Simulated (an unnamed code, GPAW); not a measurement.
## Energy-loss spectra of WO2 (model structure) at finite momentum

What would EELS show for WO2 (model structure) at finite q? The structure is a model built here, which may or may not match a known phase. The cell is first relaxed with the unnamed code.

Method: DFT, PBE, plane-wave PAW (GPAW data sets), scalar-relativistic, RPA, finite momentum transfer, in GPAW 26.7.0.

## Step 1: The starting structure

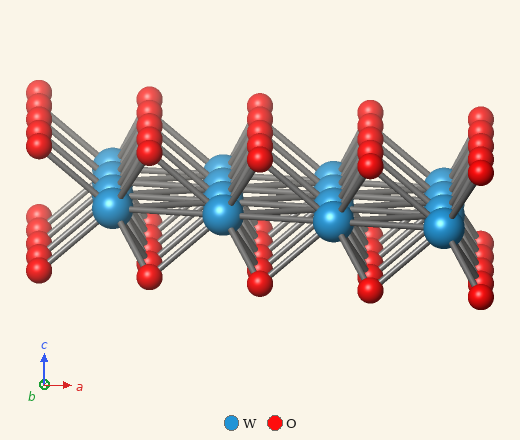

The cell as given, nearly edge on (tungsten blue, oxygen red). 4×4×1 cells are drawn. Bonds to atoms that aren't drawn are left out. Some periodic images of atoms are drawn too.

The cell holds 3 atoms: 1 W and 2 O. Cell: a = 2.583 Å, b = 2.583 Å, c = 28.861 Å, α = 90.0°, β = 90.0°, γ = 120.0°. All S replaced by O in a single layer of WS2. Vacuum lies along c. The height across the vacuum is the one that the program set for its solve, not the one typed.

## Step 2: Relaxation

The structure was built or cut out here, so it is relaxed before any spectrum is computed.

This step: DFT, PBE, plane-wave PAW, default files, scalar-relativistic, relaxation (unnamed code).

Contents of input.yaml:

```yaml
crystal:
  lattice:
    - [2.5827560121, 2.9e-09, 0.0]
    - [-1.2913780085, 2.2367323168, 0.0]
    - [0.0, 0.0, 19.11892362]
  atoms:
    - { symbol: W, position: [0.6666666667, 0.3333333333, 0.5] }
    - { symbol: O, position: [0.0, 0.0, 0.56617403] }
    - { symbol: O, position: [0.0, 0.0, 0.43382597] }
  periodic: [true, true, false]
kpoints:
  mp_grid: { grid: [10, 10, 1] }
scf:
  occupations: { method: fermi_dirac, width: 0.05 }
hamiltonian:
  xc: pbe
output:
  forces: true
  stress: true
relax:
  f_tol: 0.02
  max_steps: 50
  cell: {}
```

Started as:

```
dft run input.yaml --threads 1 --pin off --max-ram 4096MiB --backend cpu --events-out ev --progress --plain --runs-dir out
```

Numbers of over 12 decimals in the logs are rounded to 6 here.

The log of the run:

```text
[...]
F+E_penalty+E_count = -11520.52039092 eV   max|allowed force component| = 3.460e-3 eV/Å   (the final SCF, on the basis selected at the relaxed cell)
  cell:  # Å, volume = 200.7586 Å³
    - [2.834121, 3.1432939905797134e-9, 0.0]
    - [-1.417060, 2.454420, 0.0]
    - [0.0, 0.0, 28.860705]
  atoms:
    - { symbol: W, position: [0.666667, 0.333333, 0.331228] }
    - { symbol: O, position: [-2.4671622770704494e-17, 0, 0.374046] }
    - { symbol: O, position: [-2.4671622770704494e-17, 0, 0.288409] }
[key lines of the parts left out:]
SCF converged after 7 iterations
Free energy (F): -11520.520391 eV
Fermi energy:    -5.575036 eV
P = ½ c Tr σ = 0.0253 N/m
```

Run time: 33 s. Hardware: 1 thread of Arm Neoverse V2, shared host; peak memory 0.37 GiB.

With the open boundary the program solves in a cell lengthened to 28.9 Å along the normal; volumes below are of that cell.

The steps of the relaxation:

```tsv
step	energy less that of the first step (eV)	largest force component (eV/Å)	volume (Å³)
1	0.0000	1.8409	166.73
2	-1.1958	0.5286	183.46
3	-1.4581	0.1704	195.14
4	-1.4694	0.0417	198.19
5	-1.4694	0.0059	198.54
6*	-1.5543	0.0199	198.54
7	-1.5575	0.0016	200.49
8	-1.5573	0.0031	200.76
9*	-1.5592	0.0035	200.76
```

Relaxation steps marked * repeat the geometry before them on a plane-wave basis chosen anew for their cell, so energy and pressure can jump there.

Forces are held to the 12 operations that the run works with; a distortion that breaks them can't arise in this run.

```tsv
cell as run	before	after	change
a (Å)	2.583	2.834	+9.7 %
b (Å)	2.583	2.834	+9.7 %
```

The atoms that moved most (Å, along periodic axes as changes of fractional coordinates times the final cell, across vacuum about the mean position):

```tsv
atom	dx	dy	dz	length
O2	0.000	0.000	-0.029	0.029
O3	0.000	0.000	0.029	0.029
```

Final coordinates:

```xyz
3
Lattice="2.8341 0.0000 0.0000 -1.4171 2.4544 0.0000 0.0000 0.0000 28.8607" Properties=species:S:1:pos:R:3
W     1.4171    0.8181    9.5595
O     0.0000    0.0000   10.7952
O     0.0000    0.0000    8.3237
```

The relaxation ends with a largest force component of 0.0035 eV/Å.

## Step 3: Ground state

First the ground state: is it a metal or has it a gap?

This step: DFT, PBE, plane-wave PAW (GPAW data sets), scalar-relativistic, ground state (GPAW 26.7.0).

The cell differs from the one that the last finished run ended in (c 28.861 → 19.119 Å).

Contents of gs.py:

```python
from ase import Atoms
from ase.dft.bandgap import bandgap
from gpaw import GPAW, PW, FermiDirac

atoms = Atoms(['W', 'O', 'O'],
              cell=[[2.834120509413, 0.000000003109, 0.000000000000],
                    [-1.417060257399, 2.454420356984, 0.000000000000],
                    [0.000000000000, 0.000000000000, 19.118923620000]],
              scaled_positions=[[0.666666666667, 0.333333333333, 0.500000000000],
                                [1.000000000000, 0.000000000000, 0.564636406800],
                                [1.000000000000, 0.000000000000, 0.435363593200]],
              pbc=[True, True, False])
atoms.calc = GPAW(mode=PW(450), xc='PBE', kpts={'size': (9, 9, 1), 'gamma': True},
                  occupations=FermiDirac(0.05), maxiter=150, txt='gs.txt')
print('energy (eV)', atoms.get_potential_energy())
print('Fermi level (eV)', atoms.calc.get_fermi_level())
print('valence electrons', atoms.calc.get_number_of_electrons())
print('gap (eV)', bandgap(atoms.calc, output=None)[0])
print('direct gap (eV)', bandgap(atoms.calc, direct=True, output=None)[0])
atoms.calc.write('gs.gpw')
```

Started as:

```
OMP_NUM_THREADS=1 python gs.py
```

The log of the run:

```text
__  _  _
 | _ |_)|_||  |
 |__||  | ||/\| - 26.7.0

Versions:
  Python: 3.12.14
  ASE:    3.29.0
  Numpy:  2.5.5
  Scipy:  1.18.1
  Libxc:  7.0.0

Input parameters:
  mode=PW(ecut=450.000000),
  kpts=MonkhorstPack(size=(9, 9, 1), gamma=True),
  maxiter=150,
  occupations=Occupations(name='fermi-dirac', width=0.05, fixmagmom=False),
  xc=XC(name='PBE')

Diagonalizing LCAO Hamiltonian
Converting LCAO to pw mode

[...]
|         18 |         3.469 |     0.000 |
|         19 |         3.469 |     0.000 |

Gap: 1.354 eV
Transition (v -> c):
  (s=0, k=0, n=12, [0.00, 0.00, 0.00]) -> (s=0, k=6, n=13, [0.33, 0.33, 0.00])
Direct/indirect transitions are different
Direct gap: 1.896 eV
Transition at: (s=0, k=0, n=12, [0.00, 0.00, 0.00])
vacuum-level: 3.892  # V

--- standard output ---
energy (eV) -26.008093
Fermi level (eV) -1.761122
valence electrons 26.0
gap (eV) 1.354244
direct gap (eV) 1.895580
[key lines of the parts left out:]
Converged in 14 steps
Free energy:     -26.008093
dipole moment: (27.777281, -16.037217, 0.000023)  # |e|*Ang
```

Numbers from this step:

```
energy                 : -26.01 eV
Fermi energy           : -1.761 eV
gap on the k-mesh      : 1.354 eV
direct gap on the mesh : 1.896 eV
electrons              : 26
```

There is a gap, 1.35 eV on this mesh (points off the mesh can give less).

## Step 4: Bands for the response

The response needs many more empty bands than the density does.

This step: DFT, PBE, plane-wave PAW (GPAW data sets), scalar-relativistic, bands at fixed density (GPAW 26.7.0).

Contents of nscf.py:

```python
from ase.dft.bandgap import bandgap
from gpaw import GPAW, FermiDirac

calc = GPAW('gs.gpw').fixed_density(kpts={'size': (30, 30, 1), 'gamma': True}, nbands=48, convergence={'bands': 42},
                                    occupations=FermiDirac(0.001), txt='nscf.txt')
print('gap (eV)', bandgap(calc, output=None)[0])
print('direct gap (eV)', bandgap(calc, direct=True, output=None)[0])
print('top band over the Fermi level (eV)', min(calc.get_eigenvalues(kpt=k)[41] for k in range(len(calc.get_ibz_k_points()))) - calc.get_fermi_level())
calc.write('full.gpw', mode='all')
```

Started as:

```
OMP_NUM_THREADS=1 python nscf.py
```

The log of the run:

```text
Diagonalizing LCAO Hamiltonian
Converting LCAO to pw mode
convergence criteria:
- Maximum integral of absolute [eigenst]ate change: 4e-08 eV^2 / valence electron
maximum number of iterations: 150

SCF iterations
|iter     |      energy | eigst |  dens |
|iter:   1||             | +3.30 |       |
|iter:   2||             | +1.87 |       |
|iter:   3||             | +0.82 |       |
[...]
|iter:  13||             | -6.44 |       |
|iter:  14||             | -6.93 |       |
|iter:  15||             | -7.41c|       |
SCF steps: 15
  __  _  _
 | _ |_)|_||  |
 |__||  | ||/\| - 26.7.0

Versions:
  Python: 3.12.14
  ASE:    3.29.0
  Numpy:  2.5.5
  Scipy:  1.18.1
  Libxc:  7.0.0

Input parameters:
  mode=PW(ecut=450.000000),
  convergence={'bands': 42},
  gpts=array([14, 14, 96]),
  kpts=MonkhorstPack(size=(30, 30, 1), gamma=True),
  maxiter=150,
  nbands=48,
  occupations=Occupations(name='fermi-dirac', width=0.001, fixmagmom=False),
  parallel={},
  xc=XC(name='PBE')

--- standard output ---
gap (eV) 1.354244
direct gap (eV) 1.895580
top band over the Fermi level (eV) 18.839807
```

## Step 5: Loss at finite momentum

The inverse dielectric function at finite momentum is what electrons and inelastic X-rays measure.

This step: DFT, PBE, plane-wave PAW (GPAW data sets), scalar-relativistic, RPA, finite momentum transfer (GPAW 26.7.0).

Contents of eels.py:

```python
import numpy as np
from gpaw.response.df import DielectricFunction

df = DielectricFunction('full.gpw', frequencies={'type': 'nonlinear', 'domega0': 0.03, 'omega2': 8},
                        ecut=50,
                        eta=0.2,
                        nbands=42,
                        truncation='2D',
                        txt='df.txt')
for i, q_c in enumerate([[0.1000000000, 0.0000000000, 0.0000000000], [0.2666666667, 0.0000000000, 0.0000000000], [0.5000000000, 0.0000000000, 0.0000000000]]):
    df.get_eels_spectrum(xc='RPA', q_c=np.array(q_c), filename=f'eels_{i}.csv')
```

Started as:

```
OMP_NUM_THREADS=1 python eels.py
```

The log of the run:

```text
Using integrator: PointIntegrator
NonLinearFrequencyDescriptor(from 0.000 to 105.287 eV, 545 points)
Nonperiodic BCs:  [False False  True]
Using integrator: PointIntegrator
NonLinearFrequencyDescriptor(from 0.000 to 105.287 eV, 545 points)
Nonperiodic BCs:  [False False  True]

Calculating chi0 body with:
    Ground state adapter containing:
    Number of spins: 1
    Number of kpoints: 900
    Number of irreducible kpoints: 91
    Number of completely occupied states: 13
    Number of partially occupied states: 13

    Linear response parametrization:
    q_c: [0.1, 0.0, 0.0]
    Number of frequency points: 545
    Planewave cutoff: 50.0
    Number of bands: 42
    Number of planewaves: 115
    Broadening (eta): 0.2

Integrating chi0 body.

Symmetries of q_c:
    Direct symmetries (Uq -> q): 4
    Indirect symmetries (TUq -> q): 0
In total 4 allowed symmetries.

465 groups of equivalent kpoints. 48.333333% reduction.

Integral kind: spectral function
```

This step gave:

| Item | Value |
| --- | --- |
| centre of weight of the strongest loss peak in the window | 12.81 eV |

The momentum lies along (0.87, 0.50, 0.00); shown as far as the bands summed reach, 19 eV; for a sheet the height is as the program scales it. The loss function −Im 1/ε(q,E) by energy loss; read off at these points:

```tsv
energy loss (eV)	q = 0.26 Å⁻¹	q = 0.68 Å⁻¹	q = 1.28 Å⁻¹
0.0	0	0	0
1.0	0.00273	7.7e-4	3.5e-4
2.0	0.0189	0.00228	8.6e-4
3.0	0.0364	0.0137	0.00360
4.0	0.0602	0.0217	0.0111
5.0	0.127	0.0459	0.0205
6.0	0.189	0.0527	0.0224
6.3	0.224	0.0610	0.0238
7.0	0.133	0.0556	0.0230
8.0	0.135	0.0510	0.0242
9.0	0.182	0.0694	0.0513
10.0	0.266	0.0928	0.0509
11.0	0.479	0.125	0.0657
12.0	0.788	0.214	0.0935
12.6	0.966	0.298	0.117
13.0	0.967	0.337	0.116
14.0	0.585	0.270	0.143
14.6	0.545	0.267	0.177
15.0	0.521	0.266	0.172
16.0	0.364	0.239	0.140
17.0	0.373	0.181	0.110
18.0	0.354	0.187	0.0977
```

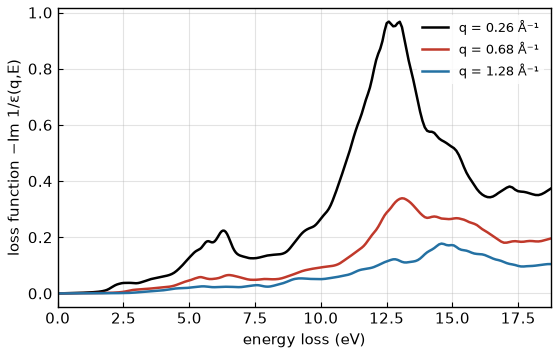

Loss function −Im 1/ε(q,E), plotted against energy loss.

The loss function −Im 1/ε(q,E) (q = 0.26 Å⁻¹) has its highest peak at 12.6 eV.

## Step 6: What came out

* centre of weight of the strongest loss peak in the window (loss at finite momentum, q = 0.26 per Å): 12.8 eV

At q = 0.26 Å⁻¹ the loss function has distinct maxima near 6.3 eV and 12.6 eV. Heights and fine structure depend on the k-mesh and the broadening typed. Spin-orbit coupling is left out although heavy atoms are present. The window ends at 19 eV, and stronger loss can lie above it. Excitons are missing, and the PBE gap sets the onset of loss too low as a rule. Besides steps told in other documents, this task had 1 step that the program refused or didn't finish; those not told in a step above aren't shown.

[Machine, clock and banner lines and Python warnings are left out of the logs.]

[Logs are printed without paths, hosts, clocks, repeated set-up lines and the standing remarks that a program may print on its own settings, such as how far it seeks lower states.]

[Hosts, paths, dates, database ids (printed as entryN), source tags and the programs' standing remarks are cut or masked in the printed files.]
